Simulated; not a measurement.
# Infrared lines of Al₂O₃

Corundum (Al₂O₃), trigonal, space group R3̄c (No. 167), a = 4.758 Å and c = 12.992 Å. The modes were computed with r²SCAN by finite displacements in a 2 × 2 × 2 supercell (a plane-wave cutoff of 500 eV and 6 × 6 × 6 k-points for the unit cell), at the computed lattice constants. Each line is drawn with a width of 8 cm⁻¹, chosen for the plot; the lines are those of transverse modes, and the longitudinal ones of polar modes lie higher.

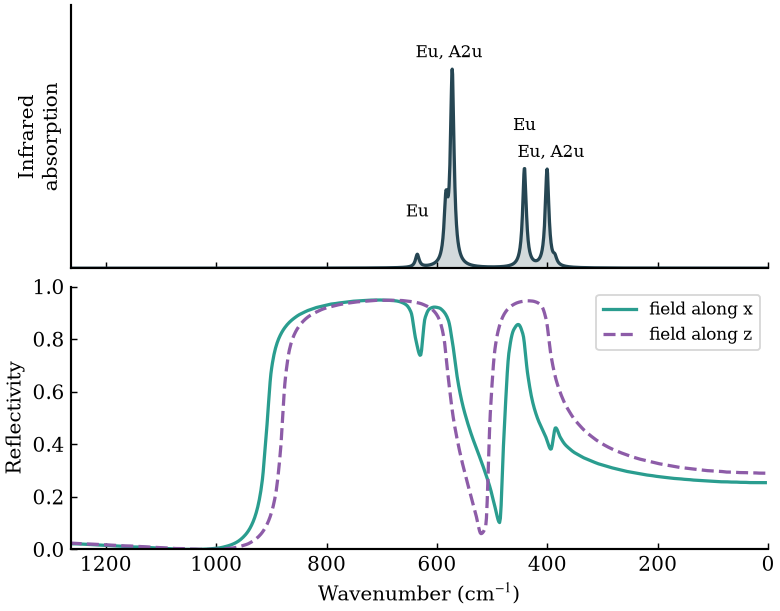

## Read from the plot

1. At which wavenumber is the strongest infrared line?
2. How many lines does the infrared spectrum show, counting those above 3 % of the strongest?

## Answers

1. 572.3 cm⁻¹.
2. Six, although there are 27 optical modes at the zone centre.

With the field along x more than 80 % of the light is reflected from about 445 to 465 cm⁻¹, from about 575 to 625 cm⁻¹ and from about 640 to 885 cm⁻¹: reststrahlen bands. The reflectivity treats each mode as an oscillator whose damping is assumed to be 2 % of its frequency.

Measured cost: 22 min on 1 × NVIDIA GB200 (shared by up to 2 runs) with 18 threads of Arm Neoverse V2, shared host (finite-displacement phonons and thermal conductivity, r2SCAN, Al2O3, 10 atoms in the unit cell, k-mesh 6×6×6, cutoff 500 eV, supercell 2×2×2, third-order supercell 2×2×2, dense mesh 13×13×13).
